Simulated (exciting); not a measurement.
# GaS: the S K edge from the Bethe–Salpeter equation, part 2 of 3

How far do the exchange and direct terms reshape the S K edge of GaS?

exciting sodium; X-ray absorption, core-level Bethe-Salpeter equation, exchange and statically screened direct term, Tamm-Dancoff, all-electron LAPW+lo LDA.

So far. Step 3 (A richer basis for the empty states): Against the first ground state the total energy moves by -6 meV an atom and the gap by 0.00 eV.

## Step 4: Screening, kernels and BSE for S atom 3

The absorber has 3 Ga at 2.34 Å (pyramidal, site symmetry 3m).

input.xml reads:

```
<input>
  <title>GaS</title>
  <structure speciespath="." autormt="false" epslat="1.0e-5">
    <crystal>
      <basevect>3.4049545395 1.9658514199 15.0975993018</basevect>
      <basevect>-3.4049545395 1.9658514199 15.0975993018</basevect>
      <basevect>0.0000000000 -3.9317028399 15.0975993018</basevect>
    </crystal>
    <species speciesfile="Ga.xml" rmt="2.233">
      <atom coord="0.0508241900 0.0508241900 0.0508241900"/>
      <atom coord="0.9491758100 0.9491758100 0.9491758100"/>
    </species>
    <species speciesfile="S.xml" rmt="2.052">
      <atom coord="0.7619481300 0.7619481300 0.7619481300"/>
      <atom coord="0.2380518700 0.2380518700 0.2380518700"/>
    </species>
  </structure>
  <groundstate do="skip" xctype="LDA_PW" ngridk="3 3 3" rgkmax="7" gmaxvr="14" nempty="8" swidth="0.001" maxscl="100" epsengy="1e-5"/>
  <xs xstype="BSE" ngridk="3 3 3" ngridq="3 3 3" vkloff="0.097 0.273 0.493" rgkmax="7" nempty="35" gqmax="3" lmaxapwwf="5" lmaxemat="2" broad="0.01654" tevout="true">
    <energywindow intv="87.464 89.081" points="439"/>
    <screening screentype="full" nempty="60"/>
    <BSE xas="true" xasspecies="2" xasatom="1" xasedge="K" bsetype="singlet" nstlxas="1 31"/>
    <qpointset>
      <qpoint>0 0 0</qpoint>
    </qpointset>
    <plan>
      <doonly task="xsgeneigvec"/>
      <doonly task="writepmatxs"/>
      <doonly task="scrgeneigvec"/>
      <doonly task="scrwritepmat"/>
      <doonly task="screen"/>
      <doonly task="scrcoulint"/>
      <doonly task="exccoulint"/>
    </plan>
  </xs>
</input>
```

input.xml for the last start (plan only) reads:

```
  <plan>
    <doonly task="bse"/>
  </plan>
```

On the command line:

```sh
$ OMP_NUM_THREADS=1 mpirun -n 4 exciting
$ OMP_NUM_THREADS=4 exciting
```

Numbers of over 12 decimals in the logs are rounded to 6 here.

Log:

```text
| EXCITING SODIUM started for task xsgeneigvec ( 301)                          =
One-shot GS runs for BSE calculations
One-shot GS runs for k+qmt/2 grids
Info(xsgeneigvec): Generating eigenvectors for Q-point      1
Info(xsgeneigvec): Generation of eigenvectors finished
| EXCITING SODIUM started for task writepmatxs ( 320)                          =
Info(writepmatxs): Momentum matrix elements finished
| EXCITING SODIUM started for task scrgeneigvec ( 401)                         =
One-shot GS runs for BSE calculations
One-shot GS runs for k+qmt/2 grids
Info(xsgeneigvec): Generating eigenvectors for Q-point      1
Using screening GS parameters.
Info(xsgeneigvec): Generation of eigenvectors finished
| EXCITING SODIUM started for task scrwritepmat ( 420)                         =
Info(writepmatxs): Momentum matrix elements finished
Info(scrwritepmat): Momentum matrix elements for screening finished
| EXCITING SODIUM started for task screen ( 430)                               =
Info(screenlauncher): Calculating screening for unshifted q-grid.
Info(screenlauncher): Number of q points:       6
Info(screenlauncher): lowest (partially)  unoccupied state:     20
Info(screenlauncher): highest (partially) occupied state  :     19
Info(screenlauncher): number of occupied states considered:   19
Info(screenlauncher): number of unoccupied states considered:   61
Info(screenlauncher): Starting loop over q-points
Info(screenlauncher): Screening for unshifted q-grid finished
Info(screenlauncher): Screening finished
| EXCITING SODIUM started for task scrcoulint ( 440)                           =
Info(scrcoulintlauncher): Setting up screened Coulomb interaction matrix W.
Info(scrcoulintlauncher): Using momentum transfer vectors from list :   1 to  1
Info(scrcoulintlauncher): Calculating screened Coulomb interaction matrix W
Info(scrcoulintlauncher): Momentum transfer list index: iqmt=  1
Info(scrcoulintlauncher): Momentum transfer: vqmtl=   0.000   0.000   0.000
Info(scrcoulintlauncher): Calculating RR block of W
Info(scrcoulint): Inspecting occupations...
Info(setranges_modxs): Number of non-reduced k-points:       27
Info(setranges_modxs): Number of states considered:       55
Info(setranges_modxs): Number of (partially) occupied states:       10
Info(setranges_modxs): Highest (partially) occupied states:       19
Info(setranges_modxs): Number of (partially) unoccupied states:       36
Info(setranges_modxs): Lowest (partially) unoccupied states:       20
Info(scrcoulint): Selecting transitions...
Info(select_transitions): Inspecting transitions in the  band interval:
  lowest occupied state:   1
  highest occupied state:   2
  lowest unoccupied state:  20
  highest unoccupied state:  50
  Opening gap with a scissor of:      0.000/H      0.000/eV
Info(select_transitions): Number of participating transitions:    1674
Info(scrcoulint): Size of file SCCLI will be about     0.021652 GB
Info(scrcoulint): Using q-grid
Info(scrcoulint): Number of reduced q-points:      6
Info(scrcoulint): Number of non-reduced q-points:     27
Info(scrcoulint): Calculating W(G1,G2,qr) fourier coefficients
Info(scrcoulint): Calculating W matrix elements
Info(scrcoulintlauncher): Screened coulomb interaction finished for iqmt=   1
| EXCITING SODIUM started for task exccoulint ( 441)                           =
Info(exccoulintlauncher): Setting up exchange interaction matrix V.
Info(exccoulintlauncher): Using momentum transfer vectors from list :   1 to  1
Info(exccoulintlauncher):Calculating exchange interaction matrix V
Info(exccoulintlauncher): Momentum transfer list index: iqmt=  1
Info(exccoulintlauncher): Momentum transfer: vqmtl=   0.000   0.000   0.000
Info(exccoulintlauncher): Calculating RR block of V
Info(exccoulint): Inspecting occupations...
Info(setranges_modxs): Number of non-reduced k-points:       27
Info(setranges_modxs): Number of states considered:       55
Info(setranges_modxs): Number of (partially) occupied states:       10
Info(setranges_modxs): Highest (partially) occupied states:       19
Info(setranges_modxs): Number of (partially) unoccupied states:       36
Info(setranges_modxs): Lowest (partially) unoccupied states:       20
Info(exccoulint): Selecting transitions...
Info(select_transitions): Inspecting transitions in the  band interval:
  lowest occupied state:   1
  highest occupied state:   2
  lowest unoccupied state:  20
  highest unoccupied state:  50
  Opening gap with a scissor of:      0.000/H      0.000/eV
Info(select_transitions): Number of participating transitions:    1674
Info(exccoulint): Size of file EXCLI will be about     0.021652 GB
Info(exccoulint): Generating plane wave matrix elements for momentum transfer iqmt=   1
  Timing (in seconds)	   :     279.790
Info(exccoulint): Generating V matrix elements
Info(exccoulint): Zeroing Coulomb potential at G+qmt index:  1
Info(exccoulintlauncher): Exchange interaction finished for iqmt=   1
| EXCITING SODIUM started for task bse ( 445)                                  =
Info(bselauncher): Init time:    0.574557
Info(bselauncher): Setting up and diagonalizing BSE Hamiltonian.
Info(bselauncher): Using momentum transfer vectors from list :   1 to  1
Info(bselauncher): Distributing qmt-points over   1 processes.
Info(bselauncher): BSE type: singlet
Info(bselauncher): Momentum transfer list index: iqmt=  1
Info(bselauncher): Momentum transfer: vqmtl=   0.000   0.000   0.000
Info(bse): Inspecting occupations...
Info(setranges_modxs): Number of non-reduced k-points:       27
Info(setranges_modxs): Number of states considered:       55
Info(setranges_modxs): Number of (partially) occupied states:       10
Info(setranges_modxs): Highest (partially) occupied states:       19
Info(setranges_modxs): Number of (partially) unoccupied states:       36
Info(setranges_modxs): Lowest (partially) unoccupied states:       20
Info(select_transitions): Inspecting transitions in the  band interval:
  lowest occupied state:   1
  highest occupied state:   2
  lowest unoccupied state:  20
  highest unoccupied state:  50
  Opening gap with a scissor of:      0.000/H      0.000/eV
Info(select_transitions): Number of participating transitions:    1674
Info(bse): Selecting transitions...
Info(bse):bsegap (eV):  2392.375649
Info(bse): Assembling BSE matrix
  RR/RA blocks of global BSE-Hamiltonian:
  Size of the Hamiltonian:    1674
  Number of k-points:      27
  Distributing matrix to   1 processes
  Local matrix shape   1674 x  1674
Info(bse): max local RAM needed for BSE matrices ~     0.041757 GB
Info(setup_bse_block): Setting up RR part of hamiltonian
Info(setup_bse_block): Singlet spin state
Info(bse): Diagonalizing RR Hamiltonian (TDA)
Info(bse): Invoking Lapack routine ZHEEVR
      1674 eigen solutions found in the interval:
         i1=       1 i2=    1674
Info(bse): Writing excition energies and oscillator strengths to text file.
Info(makespectrum_dist): Making spectrum using formula for coupling with time reversed AR basis.
Info(makespectrum_dist): Using formalism for vanishing momentum transfer.
Info(writederived): Writing quantities derived from the macroscopic dielectric function.
Info(bselauncher): Spectrum finished for iqmt=  1
Info(bselauncher): All done for BSE type singlet
```

Elapsed: 12 min, on 4 MPI ranks of Arm Neoverse V2, shared host.

Wall time by task: xsgeneigvec 5.9 s, writepmatxs 4.8 s, scrgeneigvec 5.2 s, scrwritepmat 3.2 s, screen 3 min, scrcoulint 4.2 min, exccoulint 4.7 min, bse 3.6 s.

The S K spectrum of S atom 3 (energy from the Kohn–Sham onset, core level to the lowest empty state found on the meshes used, 2392.03 eV; the ground-state mesh sets it, and the shifted mesh has its lowest transition 0.35 eV above it; Im ε scaled to the maximum of the singlet run; cut below the end of the band set):

```
E (eV)  isotropic  ε ⊥ c  ε ∥ c
  -5.0       0.02   0.02   0.02
  -4.0       0.03   0.03   0.03
  -3.0       0.06   0.06   0.06
  -2.0       0.17   0.16   0.18
  -1.0       0.86   0.85   0.89
   0.0       0.65   0.77   0.41
   1.0       0.30   0.35   0.20
   2.0       0.27   0.34   0.13
   3.0       0.31   0.35   0.22
   4.0       0.37   0.33   0.45
   5.0       0.34   0.33   0.36
   6.0       0.34   0.36   0.30
   7.0       0.28   0.24   0.34
   8.0       0.22   0.20   0.26
   9.0       0.17   0.17   0.18
  10.0       0.15   0.16   0.14
  11.0       0.15   0.16   0.13
  12.0       0.16   0.18   0.13
  13.0       0.20   0.22   0.18
  14.0       0.17   0.16   0.20
  15.0       0.17   0.15   0.21
  16.0       0.15   0.14   0.17
  17.0       0.15   0.15   0.14
```

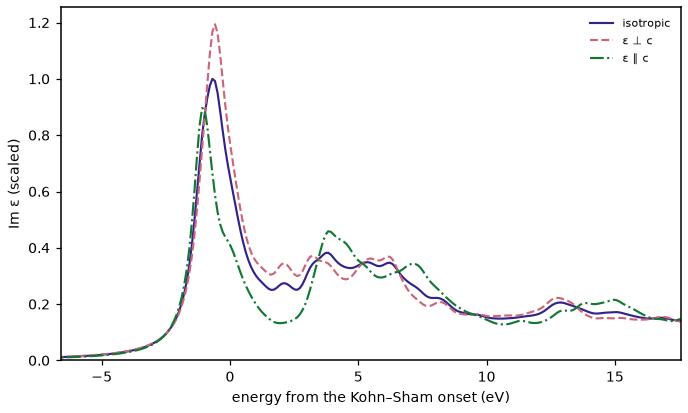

The S K edge of S atom 3.

Maxima (height): -0.7 eV (1.00), 2.1 eV (0.27), 3.8 eV (0.38), 5.3 eV (0.35), 6.2 eV (0.35) and 12.8 eV (0.21).

The Hamiltonian has 1674 rows. The lowest groups of eigenvalues and the brightest ones, on the scale above (the program counts from the shifted mesh's onset, 0.35 eV higher). Core spinors bring spin-forbidden partners, so dark means forbidden by spin or by symmetry, and the shifted mesh splits states that symmetry would keep together:

```
energy (eV)  states within 10 meV  relative strength
     -1.079                     2               1.00
     -0.711                     2               0.84
     -0.536                     2               0.82
     -0.333                     2               0.18
     -0.238                     2              0.030
     -0.161                     2               0.11
     -0.017                     2               0.13
      2.039                     2               0.15
```

## Step 5: Independent particles

Changes to input.xml since step 4:

```diff
@@ -21,3 +21,3 @@
     <screening screentype="full" nempty="60"/>
-    <BSE xas="true" xasspecies="2" xasatom="1" xasedge="K" bsetype="singlet" nstlxas="1 31"/>
+    <BSE xas="true" xasspecies="2" xasatom="1" xasedge="K" bsetype="IP" nstlxas="1 31"/>
     <qpointset>
@@ -26,9 +26,3 @@
     <plan>
-      <doonly task="xsgeneigvec"/>
-      <doonly task="writepmatxs"/>
-      <doonly task="scrgeneigvec"/>
-      <doonly task="scrwritepmat"/>
-      <doonly task="screen"/>
-      <doonly task="scrcoulint"/>
-      <doonly task="exccoulint"/>
+      <doonly task="bse"/>
     </plan>
```

On the command line:

```sh
$ OMP_NUM_THREADS=4 exciting
```

Log:

```text
| EXCITING SODIUM started for task bse ( 445)                                  =
Info(bselauncher): Init time:    0.544579
Info(bselauncher): Setting up and diagonalizing BSE Hamiltonian.
Info(bselauncher): Using momentum transfer vectors from list :   1 to  1
Info(bselauncher): Distributing qmt-points over   1 processes.
Info(bselauncher): BSE type: IP
Info(bselauncher): Momentum transfer list index: iqmt=  1
Info(bselauncher): Momentum transfer: vqmtl=   0.000   0.000   0.000
Info(bse): Inspecting occupations...
Info(setranges_modxs): Number of non-reduced k-points:       27
[...]
highest unoccupied state:  50
  Opening gap with a scissor of:      0.000/H      0.000/eV
Info(select_transitions): Number of participating transitions:    1674
Info(bse): Selecting transitions...
Info(bse):bsegap (eV):  2392.375649
Info(bse): IP requested, nothing much to do
Info(bse): Writing excition energies and oscillator strengths to text file.
Info(makespectrum_dist): Making spectrum using formula for coupling with time reversed AR basis.
Info(makespectrum_dist): Using formalism for vanishing momentum transfer.
Info(writederived): Writing quantities derived from the macroscopic dielectric function.
Info(bselauncher): Spectrum finished for iqmt=  1
Info(bselauncher): All done for BSE type IP
```

It took 1.5 s on 4 threads.

Maxima (height): 1.3 eV (0.55), 4.9 eV (0.36), 6.0 eV (0.35), 7.4 eV (0.39) and 8.7 eV (0.31); 3 lower ones aren't listed. Against the singlet run the r.m.s. difference is 71 %. Moving the earlier curve by +2.0 eV leaves 33 %. The highest maximum lies at 1.3 eV (0.55), against -0.7 eV (1.00).

## Step 6: Exchange alone

Changes to input.xml since step 5:

```diff
@@ -21,3 +21,3 @@
     <screening screentype="full" nempty="60"/>
-    <BSE xas="true" xasspecies="2" xasatom="1" xasedge="K" bsetype="IP" nstlxas="1 31"/>
+    <BSE xas="true" xasspecies="2" xasatom="1" xasedge="K" bsetype="RPA" nstlxas="1 31"/>
     <qpointset>
```

On the command line:

```sh
$ OMP_NUM_THREADS=4 exciting
```

Log:

```text
| EXCITING SODIUM started for task bse ( 445)                                  =
Info(bselauncher): Init time:    0.544225
Info(bselauncher): Setting up and diagonalizing BSE Hamiltonian.
Info(bselauncher): Using momentum transfer vectors from list :   1 to  1
Info(bselauncher): Distributing qmt-points over   1 processes.
Info(bselauncher): BSE type: RPA
Info(bselauncher): Momentum transfer list index: iqmt=  1
Info(bselauncher): Momentum transfer: vqmtl=   0.000   0.000   0.000
Info(bse): Inspecting occupations...
Info(setranges_modxs): Number of non-reduced k-points:       27
[...]
Info(setup_bse_block): Setting up RR part of hamiltonian
Info(setup_bse_block): Using RPA approximation
Info(bse): Diagonalizing RR Hamiltonian (TDA)
Info(bse): Invoking Lapack routine ZHEEVR
      1674 eigen solutions found in the interval:
         i1=       1 i2=    1674
Info(bse): Writing excition energies and oscillator strengths to text file.
Info(makespectrum_dist): Making spectrum using formula for coupling with time reversed AR basis.
Info(makespectrum_dist): Using formalism for vanishing momentum transfer.
Info(writederived): Writing quantities derived from the macroscopic dielectric function.
Info(bselauncher): Spectrum finished for iqmt=  1
Info(bselauncher): All done for BSE type RPA
```

It took 4.5 s on 4 threads.

Maxima (height): 1.3 eV (0.55), 4.9 eV (0.36), 6.0 eV (0.35), 7.5 eV (0.39) and 8.7 eV (0.31); 3 lower ones aren't listed. The spectrum is that of the independent-particle run within 1 %.

## Step 7: Broadening

Changed against the first singlet run: half width (eV) from 0.45 to 1.35.

Changes to input.xml since step 6:

```diff
@@ -18,6 +18,6 @@
   <groundstate do="skip" xctype="LDA_PW" ngridk="3 3 3" rgkmax="7" gmaxvr="14" nempty="8" swidth="0.001" maxscl="100" epsengy="1e-5"/>
-  <xs xstype="BSE" ngridk="3 3 3" ngridq="3 3 3" vkloff="0.097 0.273 0.493" rgkmax="7" nempty="35" gqmax="3" lmaxapwwf="5" lmaxemat="2" broad="0.01654" tevout="true">
+  <xs xstype="BSE" ngridk="3 3 3" ngridq="3 3 3" vkloff="0.097 0.273 0.493" rgkmax="7" nempty="35" gqmax="3" lmaxapwwf="5" lmaxemat="2" broad="0.04961" tevout="true">
     <energywindow intv="87.464 89.081" points="439"/>
     <screening screentype="full" nempty="60"/>
-    <BSE xas="true" xasspecies="2" xasatom="1" xasedge="K" bsetype="RPA" nstlxas="1 31"/>
+    <BSE xas="true" xasspecies="2" xasatom="1" xasedge="K" bsetype="singlet" nstlxas="1 31"/>
     <qpointset>
```

On the command line:

```sh
$ OMP_NUM_THREADS=4 exciting
```

Log:

```text
| EXCITING SODIUM started for task bse ( 445)                                  =
Info(bselauncher): Init time:    0.577350
Info(bselauncher): Setting up and diagonalizing BSE Hamiltonian.
Info(bselauncher): Using momentum transfer vectors from list :   1 to  1
Info(bselauncher): Distributing qmt-points over   1 processes.
Info(bselauncher): BSE type: singlet
Info(bselauncher): Momentum transfer list index: iqmt=  1
Info(bselauncher): Momentum transfer: vqmtl=   0.000   0.000   0.000
Info(bse): Inspecting occupations...
[...]
Info(setup_bse_block): Setting up RR part of hamiltonian
Info(setup_bse_block): Singlet spin state
Info(bse): Diagonalizing RR Hamiltonian (TDA)
Info(bse): Invoking Lapack routine ZHEEVR
      1674 eigen solutions found in the interval:
         i1=       1 i2=    1674
Info(bse): Writing excition energies and oscillator strengths to text file.
Info(makespectrum_dist): Making spectrum using formula for coupling with time reversed AR basis.
Info(makespectrum_dist): Using formalism for vanishing momentum transfer.
Info(writederived): Writing quantities derived from the macroscopic dielectric function.
Info(bselauncher): Spectrum finished for iqmt=  1
Info(bselauncher): All done for BSE type singlet
```

Run time: 6 s. Hardware: 4 threads.

The spectrum differs from the singlet run by 32 % r.m.s. The highest maximum lies at -0.5 eV (0.50), against -0.7 eV (1.00). Only the width of each line changes; the area stays. A table step wider than the lines misses their tops.

```
E (eV)  first run  this run
 -11.0       0.00      0.01
 -10.0       0.01      0.02
  -9.0       0.01      0.02
  -8.0       0.01      0.02
  -7.0       0.01      0.03
  -6.0       0.01      0.04
  -5.0       0.02      0.06
  -4.0       0.03      0.09
  -3.0       0.06      0.14
  -2.0       0.17      0.27
  -1.0       0.86      0.47
   0.0       0.65      0.47
   1.0       0.30      0.35
   2.0       0.27      0.30
   3.0       0.31      0.30
   4.0       0.37      0.31
   5.0       0.34      0.31
   6.0       0.34      0.29
   7.0       0.28      0.26
   8.0       0.22      0.22
   9.0       0.17      0.19
  10.0       0.15      0.17
  11.0       0.15      0.16
  12.0       0.16      0.17
  13.0       0.20      0.17
  14.0       0.17      0.17
  15.0       0.17      0.16
  16.0       0.15      0.15
  17.0       0.15      0.14
```

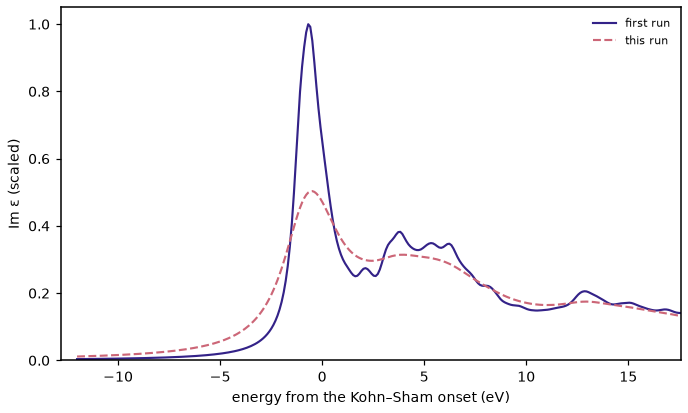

This run beside the first singlet run.

(Part 2 of 3 ends here.)

[Banner, clock and machine lines of the logs are left out without a mark of their own.]

[Logs are printed without paths, hosts, clocks, repeated set-up lines and the standing remarks that a program may print on its own settings, such as how far it seeks lower states.]

[Hosts, paths, dates, database ids (printed as entryN), source tags and the programs' standing remarks are cut or masked in the printed files.]
